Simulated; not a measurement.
# Run report: Pt16SiF, geometry relaxation (part 1 of 4)

The run: geometry relaxation of Pt16SiF (slab, 18 atoms in the cell). Method and program: DFT PBE, scalar-relativistic, plane waves, PAW, no spin polarisation.

The structure derives from an entry of the Crystallography Open Database. The input holds or restrains some coordinates. Forces given for the steps count only the free coordinates. It belongs to a series of runs on one base structure; here: SiF put at a top Pt site.

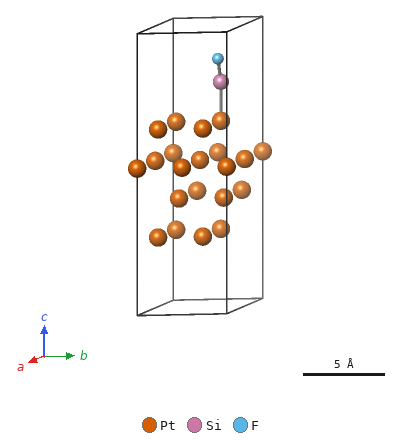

Figure 1. The input geometry (ball-and-stick view of the cell of the calculation, with the vacuum cut short, seen slightly off an axis). An atom can appear more than once, as a periodic image.

The input:
```yaml
crystal:
  lattice:
    - [5.6145835605, 0.0, 0.0]
    - [-2.8072917802, 4.862371995, 0.0]
    - [0.0, 0.0, 27.4264324207]
  atoms:
    - { symbol: Pt, position: [0.3333333333, 0.1666666667, 0.3099200023] }
    - { symbol: Pt, position: [0.3333333333, 0.6666666667, 0.3099200023] }
    - { symbol: Pt, position: [0.8333333333, 0.1666666667, 0.3099200023] }
    - { symbol: Pt, position: [0.8333333333, 0.6666666667, 0.3099200023] }
    - { symbol: Pt, position: [0.6666666667, 0.3333333333, 0.393494275] }
    - { symbol: Pt, position: [0.6666666667, 0.8333333333, 0.393494275] }
    - { symbol: Pt, position: [0.1666666667, 0.3333333333, 0.393494275] }
    - { symbol: Pt, position: [0.1666666667, 0.8333333333, 0.393494275] }
    - { symbol: Pt, position: [0.0, 0.5, 0.4760362313] }
    - { symbol: Pt, position: [0.0, 0.0, 0.4760362313] }
    - { symbol: Pt, position: [0.5, 0.5, 0.4760362313] }
    - { symbol: Pt, position: [0.5, 0.0, 0.4760362313] }
    - { symbol: Pt, position: [0.3333333333, 0.6666666667, 0.5598850036] }
    - { symbol: Pt, position: [0.3333333333, 0.1666666667, 0.5598850036] }
    - { symbol: Pt, position: [0.8333333333, 0.6666666667, 0.5598850036] }
    - { symbol: Pt, position: [0.8333333333, 0.1666666667, 0.5598850036] }
    - { symbol: Si, position: [0.3333333333, 0.6666666667, 0.6503087219] }
    - { symbol: F, position: [0.4236596154, 0.6692686596, 0.7068235459] }
basis:
  ecutwfc: 420
kpoints:
  mp_grid: { grid: [6, 6, 1] }
hamiltonian:
  xc: pbe
scf:
  occupations: { method: gaussian, width: 0.1 }
output:
  forces: true
  eigenvalues: true
relax:
  adjacent_minimum: "off"
  f_tol: 0.03
  max_steps: 70
  constraints: [{ sites: [0, 1, 2, 3, 4, 5, 6, 7] }]
efield:
  axis: 3
  dipole_correction: true
  ramp_width: 0.04
```

Launched with:
```bash
dft run input.yaml --threads 4 --pin off --max-ram 10240MiB --backend cpu --events-out ev --progress --plain --runs-dir out
```

Log:
```
Engine: dft, aarch64-unknown-linux-gnu
Pseudopotentials: kind: paw
Pseudopotential: Pt, paw, valence charge 18, recommended cutoff 420 eV (normal), Pt.paw
Pseudopotential: Si, paw, valence charge 4, recommended cutoff 420 eV (normal), Si.paw
Pseudopotential: F, paw, valence charge 7, recommended cutoff 420 eV (normal), F.paw
Functional definition: PBE
  parameter kappa = 0.804
  parameter beta = 0.06672455060314922
  exchange = pbe_x(kappa = kappa, mu = beta*pi^2/3)
  correlation = pbe_c(beta = beta)
Crystal: 18 atoms, lattice volume = 748.747 Å³
Basis set: ecut = 420 eV, 14683 PW (Γ), exchange–correlation on 80×80×384 points (8 copies of the dense FFT grid, shifted against one another)
Bands: 180, of which v1, the nominal top of the filled ones, is band 150 counted from 1 (149 counted from 0)
Symmetry: 1 space group operations
Space group: P1 (ITA 1), of the structure as read, at distance tolerance 9.1e-5 Å
k-points: 20 of 36 (time reversal used)
Non-local potential: Pt, projectors of the file, l = 0: 3, l = 1: 2, l = 2: 2, l = 3: 1
Non-local potential: Si, projectors of the file, l = 0: 2, l = 1: 2, l = 2: 2
Non-local potential: F, projectors of the file, l = 0: 2, l = 1: 2, l = 2: 1
PAW form: soft (Blöchl's): semilocal exchange-correlation on the pseudo side does not see the compensation charge
PAW one-centre angular grid: Pt, 590 points (default); XC on 64 Gauss nodes
PAW one-centre angular grid: Si, 110 points (default); XC on 64 Gauss nodes
PAW one-centre angular grid: F, 110 points (default); XC on 64 Gauss nodes
Initial density: superposition of atomic densities (neutral atoms: chi_scale 0, normalization atom), corrected by the library's trained network
Initial wavefunctions: pseudopotential atomic-orbital guess
Functional: x = pbe(κ = 0.804, μ = 0.2195149727645171), c = pbe(β = 0.06672455060314922)
SCF iter   1: F=—  HF=-201807.887083 eV  |F-HF|=—  |Δ(HF+E_count)|=         —  Δρ=8.26e-3  dr2=4.78e0  ethr=1.77e-3  p=0.166 e·Å  D=4.01e-2 V/Å  ΔV_dip=-1.10 eV  dr2_dipole=7.65e-1  V_vac-E_F(+/−)=4.19/5.29 eV  ⟨swp⟩=7.0  Hψ=15088  notcnv=0  defer=186
efield: sawtooth ramp at fractional position 0.9884 (placed from the atoms, in the widest stretch of the axis that holds none; the zero of the levels goes with the place), width 0.0400; the density the first Hamiltonian is built on has a dipole p = 0.166 e·Å; the dipole correction subtracts the counter field D = 4.01e-2 V/Å, which shifts the + side's vacuum level by -1.10 eV against the − side's; the planar-averaged density in the ramp window peaks in size at 9.2e-6 e/Å³
preconditioner: auto → LDOS  [metal: Δε(μ)=0.018 eV  Ē_g=7.184 eV  σ=0.100 eV  W_gap=0.10  n_scr=152 (ndim 8)  ℏωp=17.7 eV  f_vac=0.574  D(μ)=26.59/eV (n_scr^D=202)  β→1.0]
SCF iter   2: F=—  HF=-201807.804191 eV  |F-HF|=—  |Δ(HF+E_count)|=   8.29e-2  Δρ=4.81e-3  dr2=3.89e-1  ethr=1.60e-3  p=0.102 e·Å  D=2.47e-2 V/Å  ΔV_dip=-0.68 eV  dr2_dipole=4.83e-2  V_vac-E_F(+/−)=5.09/5.77 eV  ⟨swp⟩=1.9  Hψ=4206  notcnv=0  defer=344
SCF iter   3: F=—  HF=-201807.771718 eV  |F-HF|=—  |Δ(HF+E_count)|=   3.25e-2  Δρ=1.96e-3  dr2=3.28e-1  ethr=1.30e-4  p=0.115 e·Å  D=2.77e-2 V/Å  ΔV_dip=-0.76 eV  dr2_dipole=7.01e-3  V_vac-E_F(+/−)=4.86/5.62 eV  ⟨swp⟩=2.0  Hψ=5432  notcnv=0  defer=340
SCF iter   4: F=—  HF=-201807.757521 eV  |F-HF|=—  |Δ(HF+E_count)|=   1.42e-2  Δρ=1.11e-3  dr2=8.05e-2  ethr=1.10e-4  p=0.119 e·Å  D=2.88e-2 V/Å  ΔV_dip=-0.79 eV  dr2_dipole=1.79e-3  V_vac-E_F(+/−)=4.89/5.68 eV  ⟨swp⟩=1.3  Hψ=3707  notcnv=0  defer=320
SCF iter   5: F=—  HF=-201807.755588 eV  |F-HF|=—  |Δ(HF+E_count)|=   1.93e-3  Δρ=4.95e-4  dr2=7.72e-3  ethr=2.69e-5  p=0.117 e·Å  D=2.84e-2 V/Å  ΔV_dip=-0.78 eV  dr2_dipole=5.71e-5  V_vac-E_F(+/−)=4.92/5.70 eV  ⟨swp⟩=1.8  Hψ=3771  notcnv=0  defer=314
SCF iter   6: F=—  HF=-201807.756637 eV  |F-HF|=—  |Δ(HF+E_count)|=   1.05e-3  Δρ=1.72e-4  dr2=1.10e-3  ethr=2.58e-6  p=0.117 e·Å  D=2.82e-2 V/Å  ΔV_dip=-0.77 eV  dr2_dipole=9.90e-5  V_vac-E_F(+/−)=4.93/5.70 eV  ⟨swp⟩=2.0  Hψ=4472  notcnv=0  defer=308
SCF iter   7: F=—  HF=-201807.756654 eV  |F-HF|=—  |Δ(HF+E_count)|=   1.68e-5  Δρ=6.63e-5  dr2=1.12e-4  ethr=3.67e-7  p=0.116 e·Å  D=2.81e-2 V/Å  ΔV_dip=-0.77 eV  dr2_dipole=1.16e-5  V_vac-E_F(+/−)=4.93/5.70 eV  ⟨swp⟩=1.6  Hψ=3783  notcnv=0  defer=308
SCF iter   8: F=-201807.756651 eV  HF=-201807.756663 eV  |F-HF|=1.20e-5  |Δ(HF+E_count)|=   8.98e-6  Δρ=2.93e-5  dr2=1.72e-5  ethr=7.53e-9  p=0.116 e·Å  D=2.80e-2 V/Å  ΔV_dip=-0.77 eV  dr2_dipole=8.81e-7  V_vac-E_F(+/−)=4.93/5.70 eV  ⟨swp⟩=15.7  Hψ=19242  notcnv=0
SCF 1 converged in 8 iterations: F = -201807.756651 eV  dr2 = 1.72e-5
  greatest PAW one-centre occupation: 1.000 electrons in one spin orbital (limit 2), on the Pt atom at site 12 (counted from 0), in its partial waves of l = 0
relax step   1: F+E_penalty+E_count = -201807.75665098 eV  Δ(F+E_penalty+E_count) = +0.000e0 eV  max|allowed force component| = 1.848e0 eV/Å  Δτ_max = 0.0000 Å  (8 SCF iters, dr2 threshold 2.25e-5 eV, accepted)
Initial density: handed on by an earlier stage of this run
Initial wavefunctions: those handed on with the density
iter 1 solved again at ethr=2.43e-4 eV; its pass at ethr=3.10e-3 eV (dr2=7.28e-1 eV) is discarded
SCF iter   1: F=—  HF=-201808.296652 eV  |F-HF|=—  |Δ(HF+E_count)|=         —  Δρ=6.50e-3  dr2=7.36e-1  ethr=2.43e-4  p=0.116 e·Å  D=2.80e-2 V/Å  ΔV_dip=-0.77 eV  dr2_dipole=2.95e-1  V_vac-E_F(+/−)=4.95/5.72 eV  ⟨swp⟩=2.0  Hψ=13037  notcnv=0  defer=368
efield: sawtooth ramp at fractional position 0.9884 (handed on by an earlier solve), width 0.0400; the density the first Hamiltonian is built on has a dipole p = 0.116 e·Å; the dipole correction subtracts the counter field D = 2.80e-2 V/Å, which shifts the + side's vacuum level by -0.77 eV against the − side's; the planar-averaged density in the ramp window peaks in size at 2.5e-6 e/Å³
preconditioner: auto → LDOS  [metal: Δε(μ)=0.021 eV  Ē_g=7.286 eV  σ=0.100 eV  W_gap=0.12  n_scr=152 (ndim 8)  ℏωp=17.7 eV  f_vac=0.576  D(μ)=28.64/eV (n_scr^D=256)  β→1.0]
SCF iter   2: F=—  HF=-201808.261231 eV  |F-HF|=—  |Δ(HF+E_count)|=   3.54e-2  Δρ=3.14e-3  dr2=2.25e-1  ethr=2.43e-4  p=0.058 e·Å  D=1.39e-2 V/Å  ΔV_dip=-0.38 eV  dr2_dipole=1.38e-2  V_vac-E_F(+/−)=5.31/5.69 eV  ⟨swp⟩=2.1  Hψ=5174  notcnv=0  defer=368
SCF iter   3: F=—  HF=-201808.235529 eV  |F-HF|=—  |Δ(HF+E_count)|=   2.57e-2  Δρ=1.21e-3  dr2=4.59e-2  ethr=7.51e-5  p=0.071 e·Å  D=1.72e-2 V/Å  ΔV_dip=-0.47 eV  dr2_dipole=1.01e-2  V_vac-E_F(+/−)=5.22/5.70 eV  ⟨swp⟩=2.0  Hψ=6790  notcnv=0  defer=371
SCF iter   4: F=—  HF=-201808.230626 eV  |F-HF|=—  |Δ(HF+E_count)|=   4.90e-3  Δρ=3.66e-4  dr2=4.36e-3  ethr=1.54e-5  p=0.068 e·Å  D=1.65e-2 V/Å  ΔV_dip=-0.45 eV  dr2_dipole=9.68e-4  V_vac-E_F(+/−)=5.24/5.69 eV  ⟨swp⟩=2.4  Hψ=5962  notcnv=0  defer=371
SCF iter   5: F=—  HF=-201808.230301 eV  |F-HF|=—  |Δ(HF+E_count)|=   3.25e-4  Δρ=1.67e-4  dr2=7.60e-4  ethr=1.46e-6  p=0.068 e·Å  D=1.65e-2 V/Å  ΔV_dip=-0.45 eV  dr2_dipole=1.38e-4  V_vac-E_F(+/−)=5.24/5.69 eV  ⟨swp⟩=2.0  Hψ=4937  notcnv=0  defer=371
SCF iter   6: F=—  HF=-201808.230291 eV  |F-HF|=—  |Δ(HF+E_count)|=   9.30e-6  Δρ=9.31e-5  dr2=1.94e-4  ethr=2.54e-7  p=0.068 e·Å  D=1.64e-2 V/Å  ΔV_dip=-0.45 eV  dr2_dipole=3.08e-5  V_vac-E_F(+/−)=5.24/5.69 eV  ⟨swp⟩=2.0  Hψ=4160  notcnv=0  defer=371
SCF iter   7: F=-201808.230282 eV  HF=-201808.230305 eV  |F-HF|=2.30e-5  |Δ(HF+E_count)|=   1.40e-5  Δρ=4.65e-5  dr2=3.38e-5  ethr=3.34e-8  p=0.068 e·Å  D=1.64e-2 V/Å  ΔV_dip=-0.45 eV  dr2_dipole=5.14e-7  V_vac-E_F(+/−)=5.24/5.69 eV  ⟨swp⟩=14.1  Hψ=17060  notcnv=0
SCF 2 converged in 7 iterations: F = -201808.230282 eV  dr2 = 3.38e-5
relax step   2: F+E_penalty+E_count = -201808.23028230 eV  Δ(F+E_penalty+E_count) = -4.736e-1 eV  max|allowed force component| = 9.190e-1 eV/Å  Δτ_max = 0.1945 Å  (7 SCF iters, dr2 threshold 1.00e-4 eV, accepted)
[... from here on the SCF iterations and repeated set-up lines of each step are left out, up to the last step ...]
SCF 3 converged in 7 iterations: F = -201808.438444 eV  dr2 = 3.30e-5
relax step   3: F+E_penalty+E_count = -201808.43844413 eV  Δ(F+E_penalty+E_count) = -2.082e-1 eV  max|allowed force component| = 1.496e0 eV/Å  Δτ_max = 0.1949 Å  (7 SCF iters, dr2 threshold 5.28e-5 eV, accepted)
SCF 4 converged in 6 iterations: F = -201808.592371 eV  dr2 = 3.65e-5
relax step   4: F+E_penalty+E_count = -201808.59237096 eV  Δ(F+E_penalty+E_count) = -1.539e-1 eV  max|allowed force component| = 8.833e-1 eV/Å  Δτ_max = 0.1923 Å  (6 SCF iters, dr2 threshold 1.00e-4 eV, accepted)
SCF 5 converged in 6 iterations: F = -201808.726836 eV  dr2 = 9.43e-5
relax step   5: F+E_penalty+E_count = -201808.72683560 eV  Δ(F+E_penalty+E_count) = -1.345e-1 eV  max|allowed force component| = 6.443e-1 eV/Å  Δτ_max = 0.1946 Å  (6 SCF iters, dr2 threshold 1.00e-4 eV, accepted)
SCF 6 converged in 7 iterations: F = -201808.923611 eV  dr2 = 2.83e-5
relax step   6: F+E_penalty+E_count = -201808.92361132 eV  Δ(F+E_penalty+E_count) = -1.968e-1 eV  max|allowed force component| = 6.961e-1 eV/Å  Δτ_max = 0.1916 Å  (7 SCF iters, dr2 threshold 1.00e-4 eV, accepted)
SCF 7 converged in 6 iterations: F = -201809.236761 eV  dr2 = 9.60e-5
relax step   7: F+E_penalty+E_count = -201809.23676108 eV  Δ(F+E_penalty+E_count) = -3.131e-1 eV  max|allowed force component| = 8.848e-1 eV/Å  Δτ_max = 0.1950 Å  (6 SCF iters, dr2 threshold 1.00e-4 eV, accepted)
SCF 8 converged in 7 iterations: F = -201809.586931 eV  dr2 = 3.48e-5
relax step   8: F+E_penalty+E_count = -201809.58693111 eV  Δ(F+E_penalty+E_count) = -3.502e-1 eV  max|allowed force component| = 1.019e0 eV/Å  Δτ_max = 0.1949 Å  (7 SCF iters, dr2 threshold 1.00e-4 eV, accepted)
SCF 9 converged in 7 iterations: F = -201809.937820 eV  dr2 = 2.13e-5
relax step   9: F+E_penalty+E_count = -201809.93782040 eV  Δ(F+E_penalty+E_count) = -3.509e-1 eV  max|allowed force component| = 1.014e0 eV/Å  Δτ_max = 0.1950 Å  (7 SCF iters, dr2 threshold 1.00e-4 eV, accepted)
SCF 10 converged in 7 iterations: F = -201810.189229 eV  dr2 = 2.28e-5
relax step  10: F+E_penalty+E_count = -201810.18922927 eV  Δ(F+E_penalty+E_count) = -2.514e-1 eV  max|allowed force component| = 8.193e-1 eV/Å  Δτ_max = 0.1950 Å  (7 SCF iters, dr2 threshold 1.00e-4 eV, accepted)
SCF 11 converged in 5 iterations: F = -201810.319913 eV  dr2 = 7.32e-5
relax step  11: F+E_penalty+E_count = -201810.31991308 eV  Δ(F+E_penalty+E_count) = -1.307e-1 eV  max|allowed force component| = 3.986e-1 eV/Å  Δτ_max = 0.1949 Å  (5 SCF iters, dr2 threshold 1.00e-4 eV, accepted)
SCF 12 converged in 6 iterations: F = -201810.400019 eV  dr2 = 3.40e-5
relax step  12: F+E_penalty+E_count = -201810.40001920 eV  Δ(F+E_penalty+E_count) = -8.011e-2 eV  max|allowed force component| = 2.543e-1 eV/Å  Δτ_max = 0.1949 Å  (6 SCF iters, dr2 threshold 3.76e-5 eV, accepted)
SCF 13 converged in 7 iterations: F = -201810.454388 eV  dr2 = 4.90e-6
relax step  13: F+E_penalty+E_count = -201810.45438845 eV  Δ(F+E_penalty+E_count) = -5.437e-2 eV  max|allowed force component| = 1.793e-1 eV/Å  Δτ_max = 0.2000 Å  (7 SCF iters, dr2 threshold 1.53e-5 eV, accepted)
SCF 14 converged in 7 iterations: F = -201810.492653 eV  dr2 = 5.20e-6
relax step  14: F+E_penalty+E_count = -201810.49265266 eV  Δ(F+E_penalty+E_count) = -3.826e-2 eV  max|allowed force component| = 1.085e-1 eV/Å  Δτ_max = 0.2000 Å  (7 SCF iters, dr2 threshold 1.31e-5 eV, accepted)
SCF 15 converged in 8 iterations: F = -201810.515108 eV  dr2 = 9.89e-7
relax step  15: F+E_penalty+E_count = -201810.51510787 eV  Δ(F+E_penalty+E_count) = -2.246e-2 eV  max|allowed force component| = 1.333e-1 eV/Å  Δτ_max = 0.1941 Å  (8 SCF iters, dr2 threshold 4.32e-6 eV, accepted)
SCF 16 converged in 9 iterations: F = -201810.525610 eV  dr2 = 5.99e-7
relax step  16: F+E_penalty+E_count = -201810.52561019 eV  Δ(F+E_penalty+E_count) = -1.050e-2 eV  max|allowed force component| = 1.395e-1 eV/Å  Δτ_max = 0.1925 Å  (9 SCF iters, dr2 threshold 6.51e-6 eV, accepted)
SCF 17 converged in 6 iterations: F = -201810.524747 eV  dr2 = 5.49e-6
relax step  17: F+E_penalty+E_count = -201810.52474748 eV  Δ(F+E_penalty+E_count) = +8.627e-4 eV  max|allowed force component| = 1.123e-1 eV/Å  Δτ_max = 0.0454 Å  (6 SCF iters, dr2 threshold 1.95e-5 eV, rejected (line search))
```

The PBE relaxation behind this (18 atoms in its input) took 31 min (wall time) on 4 threads of Arm Neoverse V1, with a peak memory of 3.8 GiB. The host was shared with other jobs. The program was a development build.
